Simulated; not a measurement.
# CF6Sn: one molecule under many settings, part 2 of 2

Gaussian basis; the settings change from run to run. The steps go on from the part before.

### Step 7. BHLYP/def2-mTZVPP

This run has atoms shaken by 0.03 Å, finite nuclei, a point charge of -1.00 e beside it, D3(BJ) with three-body dispersion, relativity set to none, high accuracy.

Input file in.yaml:

```yaml
crystal:
  periodic: [false, false, false]
  atoms:
    - {symbol: F, position_ang: [0.910162, -0.969431, 1.557461]}
    - {symbol: C, position_ang: [0.968040, -0.696304, 0.240179]}
    - {symbol: F, position_ang: [0.943577, -1.800469, -0.412707]}
    - {symbol: F, position_ang: [2.098955, 0.016560, 0.049426]}
    - {symbol: Sn, position_ang: [-0.814796, 0.551003, -0.256371]}
    - {symbol: F, position_ang: [-0.833158, 2.175856, 0.752576]}
    - {symbol: F, position_ang: [-0.800166, 1.045319, -2.043349]}
    - {symbol: F, position_ang: [-2.453515, -0.374858, 0.091440]}
basis:
  gaussian: {orbitals: def2-mTZVPP, nuclear_model: gaussian, point_charges: [{charge: -1.00, position_ang: [5.161, -0.976, 0.211]}]}
hamiltonian: {xc: {name: BHLYP}, dispersion: d3bjatm, pseudopotentials: {relativity: none}}
accuracy: high
output: {forces: true}
```

Started as:

```
dft run in.yaml --threads 4 --pin off --events-out ev --progress --plain --max-ram 11315MiB
```

The program printed:

```text
Functional definition: BHLYP
  name "BHLYP"
  cite "Becke, J. Chem. Phys. 98, 1372 (1993) doi:10.1063/1.464304"
  cite "Becke, Phys. Rev. A 38, 3098 (1988) doi:10.1103/PhysRevA.38.3098"
  cite "Lee, Yang & Parr, Phys. Rev. B 37, 785 (1988) doi:10.1103/PhysRevB.37.785"
  parameter a = 0.5
  exchange = (1 - a)*b88_x + a*exact_x
  correlation = lyp_c
3987 factors; integrals over basis functions are off by at most 1.9e-8 eV
mean field evaluation 1: about -23162.3401 eV, gradient 7.3e1 eV
mean field evaluation 2: about -23154.8324 eV, gradient 1.1e2 eV
mean field evaluation 4: about -23170.4606 eV, gradient 3.3e0 eV
mean field evaluation 8: about -23170.5393 eV, gradient 2.1e-1 eV
mean field evaluation 16: about -23170.5394 eV, gradient 5.2e-5 eV
mean field -23170.53935307 eV, -851.5016156696 hartree, gradient 5.6e-8 eV, S^2 0.000000; 0 other end points of the search recorded, 0 dependent functions left out
the calculation of the forces begins
reference -23170.53938382 eV, -851.5016167996 hartree; 41, 41 occupied and 158, 158 virtual orbitals, 3987 factors
Total energy: -23170.76604905 eV, -851.5099465934 hartree
Atom 0 at     0.910162    -0.969431     1.557461 Å, force    -0.157106    -0.005798    -0.613649 eV/Å
Atom 1 at     0.968040    -0.696304     0.240179 Å, force     1.055667     2.308885     1.668609 eV/Å
Atom 2 at     0.943577    -1.800469    -0.412707 Å, force     0.385233    -0.928744    -0.795004 eV/Å
Atom 3 at     2.098955     0.016560     0.049426 Å, force    -1.653350    -1.224676    -0.247764 eV/Å
Atom 4 at    -0.814796     0.551003    -0.256371 Å, force     0.872178    -0.585436     1.629366 eV/Å
Atom 5 at    -0.833158     2.175856     0.752576 Å, force    -0.230924    -0.266852    -0.223146 eV/Å
Atom 6 at    -0.800166     1.045319    -2.043349 Å, force    -0.263695     0.429608    -1.299796 eV/Å
Atom 7 at    -2.453515    -0.374858     0.091440 Å, force     0.127456     0.271110    -0.107676 eV/Å
Dipole moment:     0.566441    -0.334477    -0.000766 e Å
```

Wall time 13 s (4 threads of Arm Neoverse V2, shared host); peak memory 1.3 GiB.

Largest force 3.038 eV/Å, dipole 3.16 D.

### Step 8. B2PLYP/ANO-RCC-VTZP

Input file in.yaml:

```yaml
crystal:
  periodic: [false, false, false]
  atoms:
    - {symbol: F, position_ang: [0.955813, -1.003109, 1.550866]}
    - {symbol: C, position_ang: [0.961394, -0.687064, 0.260023]}
    - {symbol: F, position_ang: [0.941114, -1.809949, -0.450549]}
    - {symbol: F, position_ang: [2.087341, -0.035153, -0.011047]}
    - {symbol: Sn, position_ang: [-0.785583, 0.563188, -0.231039]}
    - {symbol: F, position_ang: [-0.814235, 2.176429, 0.751155]}
    - {symbol: F, position_ang: [-0.832850, 1.048945, -2.055822]}
    - {symbol: F, position_ang: [-2.420895, -0.310289, 0.130613]}
basis:
  gaussian: {orbitals: ANO-RCC-VTZP}
hamiltonian: {xc: {name: B2PLYP}}
output: {forces: true}
```

Launched as before.

The program printed:

```text
Functional definition: B2PLYP
  name "B2PLYP"
  cite "Grimme, J. Chem. Phys. 124, 034108 (2006) doi:10.1063/1.2148954"
  cite "Becke, Phys. Rev. A 38, 3098 (1988) doi:10.1103/PhysRevA.38.3098"
  cite "Lee, Yang & Parr, Phys. Rev. B 37, 785 (1988) doi:10.1103/PhysRevB.37.785"
  parameter a = 0.53
  parameter c = 0.27
  exchange = (1 - a)*b88_x + a*exact_x
  correlation = (1 - c)*lyp_c + c*(mp2_os + mp2_ss)
1858 factors; integrals over basis functions are off by at most 1.0e-3 eV
mean field evaluation 1: about -185383.5143 eV, gradient 7.2e1 eV
mean field evaluation 2: about -185383.7204 eV, gradient 7.2e1 eV
mean field evaluation 4: about -185391.4515 eV, gradient 4.5e0 eV
mean field evaluation 8: about -185391.5110 eV, gradient 7.2e-1 eV
mean field evaluation 16: about -185391.5117 eV, gradient 2.3e-4 eV
mean field -185391.51167689 eV, -6813.0123912458 hartree, gradient 5.4e-6 eV, S^2 0.000000; 0 other end points of the search recorded, 0 dependent functions left out
25 core orbitals not correlated: weight in the atoms' cores, before any rotation towards them, 1.000 or more for the frozen orbitals, at most 0.000 for the correlated occupied ones
reference -185391.51191613 eV, -6813.0124000375 hartree; 30, 30 occupied and 223, 223 virtual orbitals, 1858 factors
second order -70.46212101 eV of doubles, -0.00000000 eV of singles
the calculation of the forces begins
Total energy: -185410.53668880 eV, -6813.7115475377 hartree
Relativity: scalar
Atom 0 at     0.955813    -1.003109     1.550866 Å, force     0.004390    -0.080437     0.313060 eV/Å
Atom 1 at     0.961394    -0.687064     0.260023 Å, force    -0.213909     0.153109    -0.060287 eV/Å
Atom 2 at     0.941114    -1.809949    -0.450549 Å, force     0.000911    -0.274970    -0.169730 eV/Å
Atom 3 at     2.087341    -0.035153    -0.011047 Å, force     0.277409     0.152947    -0.063727 eV/Å
Atom 4 at    -0.785583     0.563188    -0.231039 Å, force     0.111835    -0.079794     0.031457 eV/Å
Atom 5 at    -0.814235     2.176429     0.751155 Å, force    -0.005963     0.163820     0.097494 eV/Å
Atom 6 at    -0.832850     1.048945    -2.055822 Å, force    -0.007771     0.050871    -0.183738 eV/Å
Atom 7 at    -2.420895    -0.310289     0.130613 Å, force    -0.166902    -0.085543     0.035472 eV/Å
Dipole moment:     0.317546    -0.227650     0.089231 e Å
```

Run time: 50 s. Hardware: 4 threads of Arm Neoverse V2, shared host; peak memory 1.7 GiB.

Largest force 0.323 eV/Å, dipole 1.93 D.

### Step 9. B97M-V/def2-TZVP

This run has high accuracy, the search for lower states set to full.

Edit in.yaml of step 8 so:

```diff
@@ -12,4 +12,6 @@
 basis:
-  gaussian: {orbitals: ANO-RCC-VTZP}
-hamiltonian: {xc: {name: B2PLYP}}
+  gaussian: {orbitals: def2-TZVP}
+hamiltonian: {xc: {name: B97M-V}}
+accuracy: high
+scf: {lower_state_search: full}
 output: {forces: true}
```

The command is unchanged.

The program printed:

```text
Functional definition: B97M-V
  name "B97M-V"
  cite "Mardirossian & Head-Gordon, J. Chem. Phys. 142, 074111 (2015) doi:10.1063/1.4907719"
  cite "Becke, J. Chem. Phys. 107, 8554 (1997) doi:10.1063/1.475007"
  cite "Vydrov & Van Voorhis, J. Chem. Phys. 133, 244103 (2010) doi:10.1063/1.3521275"
  # Of w^i u^j: cxij and so on, Table III.
  parameter cx00 = 1.000
  parameter cx01 = 1.308
  parameter cx02 = 1.901
  parameter cx10 = 0.416
  parameter cx11 = 3.070
  parameter css00 = 1.000
  parameter css02 = -1.855
  parameter css10 = -5.668
  parameter css32 = -20.497
  parameter css42 = -20.364
  parameter cos00 = 1.000
  parameter cos01 = 1.573
  parameter cos03 = -6.298
  parameter cos10 = 2.535
  parameter cos32 = -6.427
  parameter b = 6.0
  parameter c = 0.01
  gx(w, u) = cx00 + cx01*u + cx02*u^2 + (cx10 + cx11*u)*w
  gss(w, u) = css00 + css02*u^2 + css10*w + (css32*w^3 + css42*w^4)*u^2
  gos(w, u) = cos00 + cos01*u + cos03*u^3 + cos10*w + cos32*w^3*u^2
  exchange = spin_sum(e_x_unif_s*gx(b97_w, b97_u_x))
  correlation = spin_sum(e_c_pw_mod_same_spin*gss(b97_w, b97_u_same))
      + integral(e_c_pw_mod_opposite_spin*gos(b97_w_opposite, b97_u_opposite)) + vv10(b, c)
4679 factors; integrals over basis functions are off by at most 1.2e-7 eV
mean field evaluation 1: about -23165.4480 eV, gradient 7.7e1 eV
mean field evaluation 2: about -23165.4460 eV, gradient 7.7e1 eV
mean field evaluation 4: about -23173.2564 eV, gradient 1.9e1 eV
mean field evaluation 8: about -23173.9934 eV, gradient 3.4e-1 eV
mean field evaluation 16: about -23173.9925 eV, gradient 1.3e-4 eV
mean field -23173.99246306 eV, -851.6285151212 hartree, gradient 3.1e-8 eV, S^2 0.000000; 0 other end points of the search recorded, 0 dependent functions left out
the calculation of the forces begins
reference -23173.99247178 eV, -851.6285154417 hartree; 41, 41 occupied and 226, 226 virtual orbitals, 4679 factors
Total energy: -23173.99247178 eV, -851.6285154417 hartree
Atom 0 at     0.955813    -1.003109     1.550866 Å, force     0.070089    -0.060438     0.060886 eV/Å
Atom 1 at     0.961394    -0.687064     0.260023 Å, force    -0.101907     0.072909    -0.028801 eV/Å
Atom 2 at     0.941114    -1.809949    -0.450549 Å, force     0.069671    -0.086000    -0.002814 eV/Å
Atom 3 at     2.087341    -0.035153    -0.011047 Å, force     0.106155    -0.029718     0.011149 eV/Å
Atom 4 at    -0.785583     0.563188    -0.231039 Å, force    -0.065860     0.047638    -0.018372 eV/Å
Atom 5 at    -0.814235     2.176429     0.751155 Å, force    -0.004878     0.065822     0.037349 eV/Å
Atom 6 at    -0.832850     1.048945    -2.055822 Å, force    -0.005489     0.021648    -0.072623 eV/Å
Atom 7 at    -2.420895    -0.310289     0.130613 Å, force    -0.067780    -0.031861     0.013225 eV/Å
Dipole moment:     0.319213    -0.228827     0.089700 e Å
```

Wall time 61 s (4 threads of Arm Neoverse V2, shared host); peak memory 2.1 GiB.

Largest force 0.129 eV/Å, dipole 1.94 D.

### Step 10. r2SCAN50/ANO-RCC-VTZP

Set apart from the defaults: charge -1, multiplicity 2, finite nuclei, high accuracy.

Edit in.yaml of step 9 so:

```diff
@@ -12,6 +12,7 @@
 basis:
-  gaussian: {orbitals: def2-TZVP}
-hamiltonian: {xc: {name: B97M-V}}
+  gaussian: {orbitals: ANO-RCC-VTZP, nuclear_model: gaussian}
+total_charge: -1
+magnetization: {spin_polarized: true, initial_magnetization: 1}
+hamiltonian: {xc: {name: r2SCAN50}}
 accuracy: high
-scf: {lower_state_search: full}
 output: {forces: true}
```

The command is unchanged.

The program printed:

```text
Functional definition: r2SCAN50
  name "r2SCAN50"
  cite "Bursch, Neugebauer, Ehlert & Grimme, J. Chem. Phys. 156, 134105 (2022) doi:10.1063/5.0086040"
  cite "Furness, Kaplan, Ning, Perdew & Sun, J. Phys. Chem. Lett. 11, 8208 (2020) doi:10.1021/acs.jpclett.0c02405"
  cite "Furness, Kaplan, Ning, Perdew & Sun, J. Phys. Chem. Lett. 11, 9248 (2020) doi:10.1021/acs.jpclett.0c03077"
  parent r2scan
  parameter a = 0.5
  parameter k0 = 0.174
  parameter k1 = 0.065
  parameter a1 = 4.9479
  exchange = (1 - a)*r2scan_x(k0 = k0, k1 = k1, a1 = a1) + a*exact_x
  correlation = r2scan_c
5367 factors; integrals over basis functions are off by at most 4.9e-9 eV
mean field evaluation 1: about -185412.7677 eV, gradient 3.6e1 eV
mean field evaluation 2: about -185410.8133 eV, gradient 4.8e1 eV
mean field evaluation 4: about -185417.4345 eV, gradient 1.4e0 eV
mean field evaluation 8: about -185418.0376 eV, gradient 3.8e-1 eV
mean field evaluation 16: about -185418.0388 eV, gradient 2.9e-3 eV
mean field evaluation 32: about -185418.0388 eV, gradient 2.0e-7 eV
mean field -185418.03880305 eV, -6813.9872451514 hartree, gradient 8.1e-8 eV, S^2 0.759141; 0 other end points of the search recorded, 0 dependent functions left out
the calculation of the forces begins
reference -185418.03881303 eV, -6813.9872455183 hartree; 56, 55 occupied and 222, 223 virtual orbitals, 5367 factors
Total energy: -185418.03881303 eV, -6813.9872455183 hartree
Relativity: scalar
Atom 0 at     0.955813    -1.003109     1.550866 Å, force     0.648127    -0.447662     0.116233 eV/Å
Atom 1 at     0.961394    -0.687064     0.260023 Å, force     0.123474    -0.087530     0.034618 eV/Å
Atom 2 at     0.941114    -1.809949    -0.450549 Å, force     0.648854    -0.405762     0.218633 eV/Å
Atom 3 at     2.087341    -0.035153    -0.011047 Å, force     0.590805    -0.497079     0.195944 eV/Å
Atom 4 at    -0.785583     0.563188    -0.231039 Å, force    -0.100729     0.070398    -0.028353 eV/Å
Atom 5 at    -0.814235     2.176429     0.751155 Å, force    -0.037191     1.787270     1.083587 eV/Å
Atom 6 at    -0.832850     1.048945    -2.055822 Å, force    -0.057816     0.542192    -2.019532 eV/Å
Atom 7 at    -2.420895    -0.310289     0.130613 Å, force    -1.815524    -0.961827     0.398870 eV/Å
Dipole moment:     0.557794    -0.399080     0.156813 e Å
```

Wall time 6.4 min (4 threads of Arm Neoverse V2, shared host); peak memory 4.4 GiB.

Largest force 2.093 eV/Å, ⟨S²⟩ 0.759.

### Step 11. All runs side by side

```csv
level,charge,multiplicity,geometry,functions,energy (eV),time
SPW92/def2-TZVP,0,1,scaled,267,-23056.013,1.8 s
PBE-QIDH/def2-TZVPD,0,1,relaxed,333,-23156.083,13 s
BLYP/STO-3G,0,1,relaxed,62,-179404.008,0.9 s
HSE06/def2-mTZVPP,0,1,"relaxed, point charge",199,-23162.336,9.5 s
CAM-B3LYP/def2-TZVPP,0,3,scaled,267,-23164.163,37 s
BHLYP/def2-mTZVPP,0,1,"shaken, point charge",199,-23170.766,13 s
B2PLYP/ANO-RCC-VTZP,0,1,relaxed,278,-185410.537,50 s
B97M-V/def2-TZVP,0,1,relaxed,267,-23173.992,61 s
r2SCAN50/ANO-RCC-VTZP,-1,2,relaxed,278,-185418.039,6.4 min
```

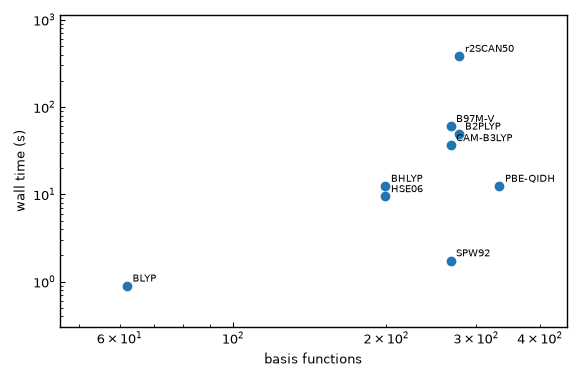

Wall time against the number of basis functions (shared host).

### Step 12. Outcome

The summary covers parts 1 to 2.

| quantity | value |
| --- | --- |
| runs | 9 |
| quickest | BLYP/STO-3G, 0.9 s |
| slowest | r2SCAN50/ANO-RCC-VTZP, 6.4 min |
| spread of total energies, same state and geometry | 162254.5 eV |
| dipole, same state and geometry | 0.31 to 1.94 D |

What this shows: r2SCAN50/ANO-RCC-VTZP took 428 times as long as BLYP/STO-3G. The jobs differ in tasks and options as well as level. Total energies at one charge and spin differ by 162254 eV between levels, so only differences within one level mean anything. Some of these runs are scalar-relativistic and others not, which shifts the totals of all-electron atoms past neon by several eV an atom and more; core potentials, where a basis has them, take the core out of the total altogether. At the PBE0-D4/def2-TZVP geometry and in the same state, the sound runs without point charges leave forces up to 5.80 eV/Å (BLYP/STO-3G), against 8.0 eV/Å where the atoms were moved. At that geometry and state the dipole changes by 518 % between the lowest and highest value.
